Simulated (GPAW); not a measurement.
# GdIn3: which magnetic order is lowest, part 2 of 2

Wanted: the moments of GdIn3 and the energy of each order that was tried.

GPAW 26.7.0; PBE with U = 6 eV on Gd f; plane waves with GPAW's PAW setups, scalar-relativistic.

So far, largest spin moment in the augmentation sphere (μB): step 2 (start 1: ferro +) 6.99; step 3 (run 2 (antiferro q=(1/2,1/2,1/2) +-)) 7.00.

## (4) Start 3: antiferro q=(0,0,1/2) +-

Reversing part of the moments tests the sign of the couplings between them.

The cell is doubled to 8 atoms to hold this order. Its mesh is chosen so that both cells sample the same points.

order3.py

```python
import json
import numpy as np
from ase import Atoms
from ase.parallel import paropen, parprint
from gpaw import GPAW

atoms = Atoms(['Gd', 'Gd', 'In', 'In', 'In', 'In', 'In', 'In'],
    cell=[[4.63934027, 0.0, 0.0],
         [0.0, 4.63934027, 0.0],
         [0.0, 0.0, 9.27868054]],
    scaled_positions=[[0.0, 0.0, 0.0],
         [0.0, 0.0, 0.5],
         [0.5, 0.0, 0.25],
         [0.5, 0.0, 0.75],
         [0.0, 0.5, 0.25],
         [0.0, 0.5, 0.75],
         [0.5, 0.5, 0.0],
         [0.5, 0.5, 0.5]],
    pbc=True,
    magmoms=[7.0, -7.0, 0.0, 0.0, 0.0, 0.0, 0.0, 0.0])
atoms.calc = GPAW(mode={'name': 'pw', 'ecut': 700},
    xc='PBE',
    kpts={'size': (8, 8, 4), 'gamma': True},
    occupations={'name': 'fermi-dirac', 'width': 0.05},
    convergence={'density': 1e-05, 'energy': 1e-05},
    maxiter=200,
    setups={'Gd': ':f,6.0'},
    symmetry={'tolerance': 1e-4},
    txt='order3.txt')
e = atoms.get_potential_energy(force_consistent=True)
res = {'free_energy': e, 'energy_sigma0': atoms.get_potential_energy(), 'fermi_energy': atoms.calc.get_fermi_level()}
res['moments'] = atoms.get_magnetic_moments().tolist()
res['total'] = atoms.get_magnetic_moment()
parprint('site moments (muB):', np.round(res['moments'], 3))
parprint(f"total moment: {res['total']:.3f} muB")
parprint(f'free energy: {e:.6f} eV')
atoms.calc.write('order3.gpw')
with paropen('results.json', 'w') as f:
    json.dump(res, f)
```

Run with:

```sh
$ OMP_NUM_THREADS=1 mpirun -n 4 gpaw python order3.py > order3.log
```

Log:

```text
site moments (muB): [ 7.011e+00 -7.011e+00  0.000e+00  0.000e+00  0.000e+00  0.000e+00
 -5.000e-03  5.000e-03]
total moment: 0.000 muB
free energy: -47.579489 eV

--- order3.txt ---
Input parameters:
  mode=PW(ecut=700),
  convergence={'density': 1e-05, 'energy': 1e-05},
  kpts=MonkhorstPack(size=(8, 8, 4), gamma=True),
  maxiter=200,
  occupations=Occupations(name='fermi-dirac', width=0.05),
  setups={'Gd': ':f,6.0'},
[...]
|         52 |         7.188 |     1.000 |         7.188 |     1.000 |
[...]
|         62 |        10.813 |     0.000 |        10.813 |     0.000 |
|         63 |        11.100 |     0.000 |        11.100 |     0.000 |
|         64 |        11.285 |     0.000 |        11.285 |     0.000 |
|        ... |               |           |               |           |
|         72 |        12.707 |     0.000 |        12.707 |     0.000 |

No gap
No difference between direct/indirect transitions

[key lines of the parts left out:]
Free energy:     -47.579489
Converged in 17 steps
dipole moment: (-83.188924, -83.188924, -83.188335)  # |e|*Ang
Fermi level: 8.633
```

Spin moment in the augmentation sphere by atom:

```tsv
atom	spin moment in the augmentation sphere (μB)
Gd1	7.01
Gd2	-7.01
In3	0.00
In4	0.00
In5	0.00
In6	0.00
In7	-0.01
In8	0.01
```

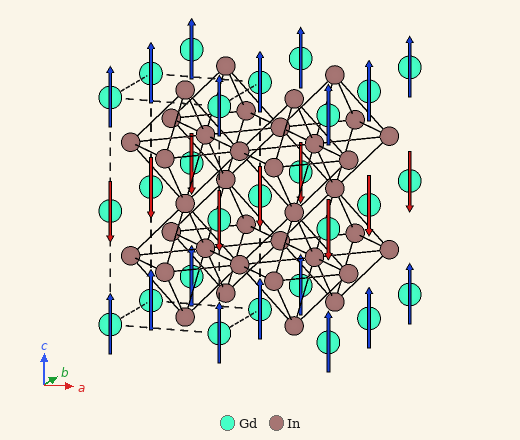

Spin moment in the augmentation sphere as arrows, the longest 7.01 μB. Up and down stand for the sign. Arrows give size and sign along the axis of quantisation, drawn up and down the page. The two directions have two colours. 2×2×1 cells are drawn. Some periodic images of atoms are drawn too.

This step gave:

| Quantity | Value |
| --- | --- |
| magnetization | 0 μB |
| final state | antiferromagnetic |

It lies 12.1 meV a seeded atom under the first start, and its largest moment is 7.01 μB against 6.99 μB.

## (5) Order 4, typed as antiferro q=(0,1/2,1/2) +-

An opposed order shows whether the pairs that it reverses prefer unlike signs.

This order needs a doubled cell of 8 atoms. Its mesh is chosen so that both cells sample the same points.

order4.py is the script of step 4 with these lines changed:

```diff
@@ -8,12 +8,12 @@
     cell=[[4.63934027, 0.0, 0.0],
-         [0.0, 4.63934027, 0.0],
-         [0.0, 0.0, 9.27868054]],
+         [0.0, 9.27868054, 0.0],
+         [0.0, 4.63934027, 4.63934027]],
     scaled_positions=[[0.0, 0.0, 0.0],
+         [0.0, 0.5, 0.0],
+         [0.5, 0.75, 0.5],
+         [0.5, 0.25, 0.5],
          [0.0, 0.0, 0.5],
-         [0.5, 0.0, 0.25],
-         [0.5, 0.0, 0.75],
-         [0.0, 0.5, 0.25],
-         [0.0, 0.5, 0.75],
-         [0.5, 0.5, 0.0],
-         [0.5, 0.5, 0.5]],
+         [0.0, 0.5, 0.5],
+         [0.5, 0.25, 0.0],
+         [0.5, 0.75, 0.0]],
     pbc=True,
@@ -22,3 +22,3 @@
     xc='PBE',
-    kpts={'size': (8, 8, 4), 'gamma': True},
+    kpts={'size': (8, 4, 8), 'gamma': True},
     occupations={'name': 'fermi-dirac', 'width': 0.05},
@@ -28,3 +28,3 @@
     symmetry={'tolerance': 1e-4},
-    txt='order3.txt')
+    txt='order4.txt')
 e = atoms.get_potential_energy(force_consistent=True)
@@ -36,3 +36,3 @@
 parprint(f'free energy: {e:.6f} eV')
-atoms.calc.write('order3.gpw')
+atoms.calc.write('order4.gpw')
 with paropen('results.json', 'w') as f:
```

Run with:

```sh
$ OMP_NUM_THREADS=1 mpirun -n 4 gpaw python order4.py > order4.log
```

Log:

```text
UserWarning: Initial realspace grid (30,60,42) inconsistent with symmetries.
UserWarning: Initial realspace grid (30,60,42) inconsistent with symmetries.
UserWarning: Initial realspace grid (30,60,42) inconsistent with symmetries.
UserWarning: Initial realspace grid (30,60,42) inconsistent with symmetries.
UserWarning: Using symmetrized grid: (30,60,60).

UserWarning: Using symmetrized grid: (30,60,60).

[...]
|         52 |         7.220 |     1.000 |         7.220 |     1.000 |
[...]
|         62 |        11.072 |     0.000 |        11.072 |     0.000 |
|         63 |        11.079 |     0.000 |        11.079 |     0.000 |
|         64 |        11.079 |     0.000 |        11.079 |     0.000 |
|        ... |               |           |               |           |
|         72 |        12.451 |     0.000 |        12.451 |     0.000 |

No gap
No difference between direct/indirect transitions

[key lines of the parts left out:]
Free energy:     -47.591035
Converged in 17 steps
dipole moment: (-83.189465, -166.379208, -83.189741)  # |e|*Ang
Fermi level: 8.641
```

Numbers from this step:

```yaml
magnetization: 0 μB
final_state: antiferromagnetic
largest_moment: 7.023 μB
```

It lies 17.9 meV a seeded atom under the first start, and its largest moment is 7.02 μB against 6.99 μB.

## (6) Start 5: no spin polarisation

A run without seeds gives the energy of the state without moments.

nospin.py

```python
import json
import numpy as np
from ase import Atoms
from ase.parallel import paropen, parprint
from gpaw import GPAW

atoms = Atoms(['Gd', 'In', 'In', 'In'],
    cell=[[4.63934027, 0.0, 0.0],
         [0.0, 4.63934027, 0.0],
         [0.0, 0.0, 4.63934027]],
    scaled_positions=[[0.0, 0.0, 0.0],
         [0.5, 0.0, 0.5],
         [0.0, 0.5, 0.5],
         [0.5, 0.5, 0.0]],
    pbc=True)
atoms.calc = GPAW(mode={'name': 'pw', 'ecut': 700},
    xc='PBE',
    kpts={'size': (8, 8, 8), 'gamma': True},
    occupations={'name': 'fermi-dirac', 'width': 0.05},
    convergence={'density': 1e-05, 'energy': 1e-05},
    maxiter=200,
    setups={'Gd': ':f,6.0'},
    symmetry={'tolerance': 1e-4},
    txt='nospin.txt')
e = atoms.get_potential_energy(force_consistent=True)
res = {'free_energy': e, 'energy_sigma0': atoms.get_potential_energy(), 'fermi_energy': atoms.calc.get_fermi_level()}
parprint(f'free energy: {e:.6f} eV')
atoms.calc.write('nospin.gpw')
with paropen('results.json', 'w') as f:
    json.dump(res, f)
```

Run with:

```sh
$ OMP_NUM_THREADS=1 mpirun -n 4 gpaw python nospin.py > nospin.log
```

Log:

```text
free energy: -12.657443 eV

--- nospin.txt ---
Input parameters:
  mode=PW(ecut=700),
  convergence={'density': 1e-05, 'energy': 1e-05},
  kpts=MonkhorstPack(size=(8, 8, 8), gamma=True),
  maxiter=200,
  occupations=Occupations(name='fermi-dirac', width=0.05),
  setups={'Gd': ':f,6.0'},
  symmetry=Symmetry(tolerance=0.0001),
  xc=XC(name='PBE')

Diagonalizing LCAO Hamiltonian
Converting LCAO to pw mode
    .----------.
[...]
|        ... |               |           |
|         21 |         5.733 |     2.000 |
|         22 |         7.116 |     2.000 |
|         23 |         7.116 |     2.000 |
|         24 |         7.116 |     2.000 |
[...]
|         34 |        12.238 |     0.000 |
|         35 |        12.238 |     0.000 |
|         36 |        12.610 |     0.000 |
|        ... |               |           |
|         38 |        12.786 |     0.000 |

No gap
No difference between direct/indirect transitions

[key lines of the parts left out:]
Free energy:     -12.657443
Converged in 18 steps
dipole moment: (-40.972155, -40.972155, -40.972155)  # |e|*Ang
Fermi level: 8.317
```

This step gave:

```
final state : non-magnetic (no spin polarisation)
```

It lies 11120 meV a seeded atom over the first start.

## (7) Energies of the orders

These are free energies at a smearing of 0.05 eV, so its entropy term is in the differences. They are divided by the number of seeded atoms, so that cells of unlike size compare. Wavevectors q in the names are fractions of the reciprocal vectors of the first run's cell.

Orders:

```tsv
start	final state	typed order kept	energy over the lowest (meV a seeded atom)	largest site moment (μB)	net moment (μB a primitive cell)	mesh matched
ferro +	ferromagnetic	yes	17.86	6.991	7.14	yes
antiferro q=(1/2,1/2,1/2) +-	antiferromagnetic	yes	13.12	7.001	0	yes
antiferro q=(0,0,1/2) +-	antiferromagnetic	yes	5.773	7.011	0	yes
antiferro q=(0,1/2,1/2) +-	antiferromagnetic	yes	0	7.023	0	yes
no spin polarisation	non-magnetic	-	11138	0	0	yes
```

## (8) Results

```json
{
 "lowest state found": "antiferromagnetic (typed antiferro q=(0,1/2,1/2) +-)",
 "largest site moment": "7.02 μB",
 "next state": "antiferromagnetic, 5.77 meV a seeded atom higher",
 "run without spin seeds, over the lowest": "11138 meV a seeded atom"
}
```

What this shows: The lowest state found is antiferromagnetic, reached from the start antiferro q=(0,1/2,1/2) +-, with moments up to 7.02 μB. The next state costs 5.8 meV a seeded atom. Under a U a spinless open shell is left with part-filled orbitals, which the U penalises, so its energy is no clean measure of what the moments gain. Only 5 starts are shown; other collinear patterns, canted and longer-period orders are not. The f shell is half filled, so the spin-only picture is fair.

[Logs and program files are shortened in this print: banners, set-up blocks, solver, clock and traceback lines can be left out without a mark of their own.]

[Logs are printed without paths, hosts, clocks, repeated set-up lines and the standing remarks that a program may print on its own settings, such as how far it seeks lower states.]

[Hosts, paths, dates, database ids (printed as entryN), source tags and the programs' standing remarks are cut or masked in the printed files.]

[Where a cell is said to come from a database of computed structures, the database is the Materials Project.]
